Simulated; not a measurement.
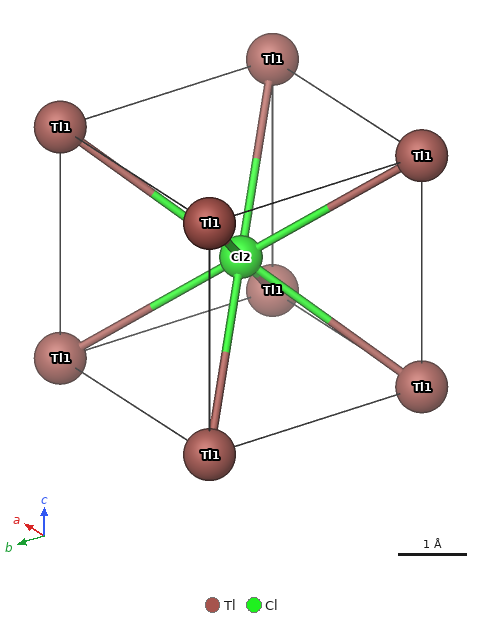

*The structure (ball-and-stick view of the cell of the calculation, seen at an oblique angle; atoms are numbered from 1 in the order of the input).*

Near neighbours in the crystal (not all of them lie inside the picture): Tl has 8 Cl at 3.32 Å; Cl has 8 Tl at 3.32 Å.

TlCl: single-point calculation

TlCl (Pm-3m, 2 atoms in the cell), computed with DFT PBE, scalar-relativistic, plane waves, PAW, no spin polarisation.

The structure derives from an entry of the Crystallography Open Database. Figures and captions count atoms from 1; the log counts them from 0 in places.

**Output**
```
Engine: dft, x86_64-unknown-linux-gnu
Pseudopotentials: kind: paw
Pseudopotential: Tl, paw, valence charge 13, recommended cutoff 420 eV (normal), Tl.paw
Pseudopotential: Cl, paw, valence charge 7, recommended cutoff 420 eV (normal), Cl.paw
Functional definition: PBE
  parameter kappa = 0.804
  parameter beta = 0.06672455060314922
  exchange = pbe_x(kappa = kappa, mu = beta*pi^2/3)
  correlation = pbe_c(beta = beta)
Crystal: 2 atoms, lattice volume = 56.358 Å³
Basis set: ecut = 420 eV, 1141 PW (Γ), exchange–correlation on 54×54×54 points (8 copies of the dense FFT grid, shifted against one another)
Bands: 14, of which v1, the nominal top of the filled ones, is band 10 counted from 1 (9 counted from 0)
Symmetry: 48 space group operations
Space group: Pm-3m (ITA 221), of the structure as read, at distance tolerance 3.8e-5 Å
k-points: 20 of 216
Non-local potential: Tl, projectors of the file, l = 0: 2, l = 1: 2, l = 2: 2, l = 3: 1
Non-local potential: Cl, projectors of the file, l = 0: 2, l = 1: 2, l = 2: 2
PAW form: soft (Blöchl's): semilocal exchange-correlation on the pseudo side does not see the compensation charge
PAW one-centre angular grid: Tl, 590 points (default); XC on 64 Gauss nodes
PAW one-centre angular grid: Cl, 110 points (default); XC on 64 Gauss nodes
Initial density: superposition of atomic densities (neutral atoms: chi_scale 0, normalization atom), corrected by the library's trained network
Initial wavefunctions: pseudopotential atomic-orbital guess
Functional: x = pbe(κ = 0.804, μ = 0.2195149727645171), c = pbe(β = 0.06672455060314922)
SCF iter   1: F=—  HF=-12525.599185 eV  |F-HF|=—  |Δ(HF+E_count)|=         —  Δρ=4.59e-4  dr2=9.86e-5  ethr=1.77e-3  ⟨swp⟩=5.8  Hψ=1543  notcnv=0
preconditioner: auto → none  [insulator: Δε(μ)=2.064 eV  Ē_g=13.440 eV  σ=0.100 eV  W_gap=1.00  n_scr=6 (ndim 8)  ℏωp=22.1 eV  f_vac=0.000  D(μ)=0.00/eV (n_scr^D=0)  ε∞_Penn≈3.7]
SCF iter   2: F=—  HF=-12525.598514 eV  |F-HF|=—  |Δ(HF+E_count)|=   6.71e-4  Δρ=9.33e-4  dr2=9.26e-4  ethr=4.93e-7  ⟨swp⟩=3.0  Hψ=701  notcnv=0
SCF iter   3: F=—  HF=-12525.598352 eV  |F-HF|=—  |Δ(HF+E_count)|=   1.62e-4  Δρ=6.05e-4  dr2=3.89e-4  ethr=4.93e-7  ⟨swp⟩=2.0  Hψ=480  notcnv=0
SCF iter   4: F=—  HF=-12525.598265 eV  |F-HF|=—  |Δ(HF+E_count)|=   8.70e-5  Δρ=2.61e-4  dr2=6.99e-5  ethr=4.93e-7  ⟨swp⟩=2.0  Hψ=480  notcnv=0
SCF iter   5: F=—  HF=-12525.598258 eV  |F-HF|=—  |Δ(HF+E_count)|=   7.17e-6  Δρ=1.72e-4  dr2=1.98e-5  ethr=3.49e-7  ⟨swp⟩=2.0  Hψ=480  notcnv=0
SCF iter   6: F=—  HF=-12525.598281 eV  |F-HF|=—  |Δ(HF+E_count)|=   2.32e-5  Δρ=2.82e-4  dr2=7.92e-5  ethr=9.91e-8  ⟨swp⟩=2.0  Hψ=480  notcnv=0  recentre
SCF iter   7: F=—  HF=-12525.598260 eV  |F-HF|=—  |Δ(HF+E_count)|=   2.10e-5  Δρ=1.12e-4  dr2=1.24e-5  ethr=9.91e-8  ⟨swp⟩=2.0  Hψ=480  notcnv=0
SCF iter   8: F=—  HF=-12525.598257 eV  |F-HF|=—  |Δ(HF+E_count)|=   3.32e-6  Δρ=4.03e-5  dr2=1.68e-6  ethr=6.18e-8  ⟨swp⟩=1.9  Hψ=348  notcnv=0
SCF iter   9: F=—  HF=-12525.598256 eV  |F-HF|=—  |Δ(HF+E_count)|=   4.77e-7  Δρ=1.12e-5  dr2=1.26e-7  ethr=8.39e-9  ⟨swp⟩=2.0  Hψ=328  notcnv=0
SCF iter  10: F=-12525.598256 eV  HF=-12525.598256 eV  |F-HF|=3.64e-12  |Δ(HF+E_count)|=   3.54e-8  Δρ=1.80e-7  dr2=9.49e-12  ethr=5.00e-10  ⟨swp⟩=4.0  Hψ=912  notcnv=0
SCF 1 converged in 10 iterations: F = -12525.598256 eV  dr2 = 9.49e-12
  greatest PAW one-centre occupation: 0.967 electrons in one spin orbital (limit 2), on the Tl atom at site 0 (counted from 0), in its partial waves of l = 2
```

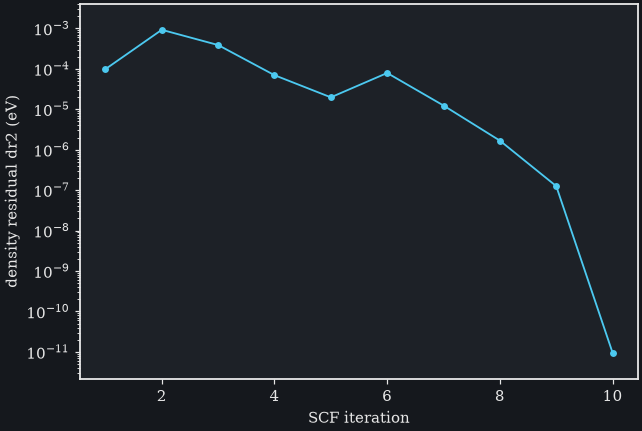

*Convergence of the self-consistent field: density residual dr2 against the SCF iteration.*

The residual falls unevenly and jumps up by a factor of two or more 2 times on the way down.

```
SCF converged after 10 iterations
Free energy (F): -12525.598256 eV
Harris-Foulkes:  -12525.598256 eV  (|F-HF|=3.64e-12)
Internal energy: -12525.598256 eV  (E = F + TS)
E sigma→0 (E₀):  -12525.598256 eV
Fermi energy:    6.254441 eV
--- Per-component energies (eV) ---
  E_band       = -38.678566
  E_kinetic    = 492.402876
  E_local      = -1191.408688  (includes V_loc(G=0)·N_el)
  E_nonlocal   = 346.413879
  E_hartree    = 422.036284
  E_xc         = -338.478319
  E_vxc        = -264.502120  (∫ρ·V_xc dr)
  E_paw        = -10820.950561  (= ΣΔE_a)
  E_vpaw       = -265.657177  (= ΣTr[D̂ρ^β])
  E_aug_tail   = 0.000124  (compensation charges beyond the density's cutoff)
  E_ewald      = -1435.613851
  E_smearing   = -0.000000  (= −TS)
  E_closure    = -0.000000  (closes the sum)
  Σ components = -12525.598256   (vs F -12525.598256, Δ=0.00e0)
--- Forces (eV/Å), atoms counted from 1 ---
  atom   1  Tl    -0.00000000     0.00000000    -0.00000000
  atom   2  Cl     0.00000000     0.00000000    -0.00000000
  max |Σ_I F_I| component: 5.92e-31 eV/Å
--- Stress (GPa, compression-positive) ---
        1.293478      -0.000000       0.000000
        0.000000       1.293478       0.000000
        0.000000       0.000000       1.293478
  P = ⅓ Tr σ = 1.2935 GPa (12.935 kbar)
--- Band table (eV; the first three rows and the last of 20) ---
  k-point 0: bands = ["-8.5710", "-4.7312", "-4.7312", "-4.4863", "-4.4863", "-4.4863", "0.6618", "3.6828", "3.6828", "3.6828", "13.0062", "13.0062", "13.0344", "13.0344"]
  k-point 1: bands = ["-8.5112", "-4.7275", "-4.6871", "-4.5068", "-4.5068", "-4.4844", "0.4206", "3.7847", "3.7847", "3.9116", "10.8558", "12.7132", "12.7132", "13.1716"]
  k-point 2: bands = ["-8.3856", "-4.7203", "-4.6028", "-4.5472", "-4.5472", "-4.4806", "-0.0236", "4.0001", "4.0001", "4.5735", "8.5494", "12.0787", "12.0787", "13.6074"]
  k-point 19: bands = ["-8.0190", "-4.6682", "-4.6682", "-4.6682", "-4.4156", "-4.4156", "3.0662", "3.1929", "3.1929", "3.1929", "7.7492", "7.7492", "7.7492", "18.0493"]
```

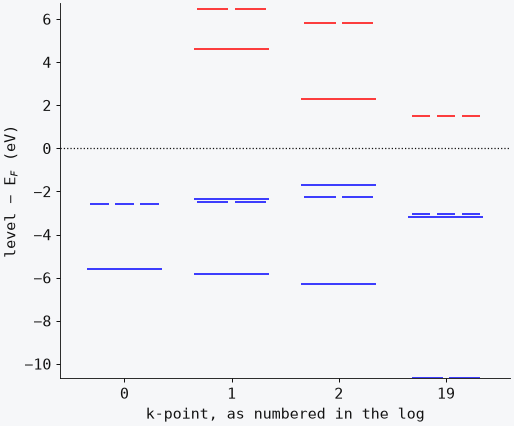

*Kohn–Sham levels near the Fermi level (dotted) at the few k-points that the log prints; levels within 0.02 eV of each other stand side by side.*

Among these points the highest filled and lowest empty levels are 3.18 eV apart; the gap on the full mesh, 2.07 eV, has an edge at a point that isn't printed.

The run was set up as follows.

**The input**
```yaml
crystal:
  lattice:
    - [3.834, 0.0, 0.0]
    - [0.0, 3.834, 0.0]
    - [0.0, 0.0, 3.834]
  atoms:
    - { symbol: Tl, position: [0.0, 0.0, 0.0] }
    - { symbol: Cl, position: [0.5, 0.5, 0.5] }
basis:
  ecutwfc: 420
kpoints:
  mp_grid: { grid: [6, 6, 6] }
hamiltonian:
  xc: pbe
scf:
  occupations: { method: gaussian, width: 0.1 }
output:
  forces: true
  stress: true
  eigenvalues: true
```

Command:
```bash
dft run input.yaml --threads 1 --pin off --max-ram 1331MiB --backend cpu --events-out ev --progress --plain --runs-dir out
```

**Summary**

| quantity | value |
| --- | --- |
| outcome | converged |
| space group (tolerance 0.01 Å) | Pm-3m (221) |
| electrons treated | 20 |
| free energy | −12525.5983 eV |
| Fermi energy | 6.254 eV |
| gap on the k-point mesh | 2.07 eV |
| pressure | 1.29 GPa |
| largest force (length of the vector) | under 0.001 eV/Å |
| hardware | 1 thread of an x86-64 CPU, shared host |
| wall time | 5.8 s (CPU time 2.8 s; the host was busy) |
| peak memory | 0.31 GiB |

**Notes**

Spin–orbit coupling is left out, which matters for Tl.
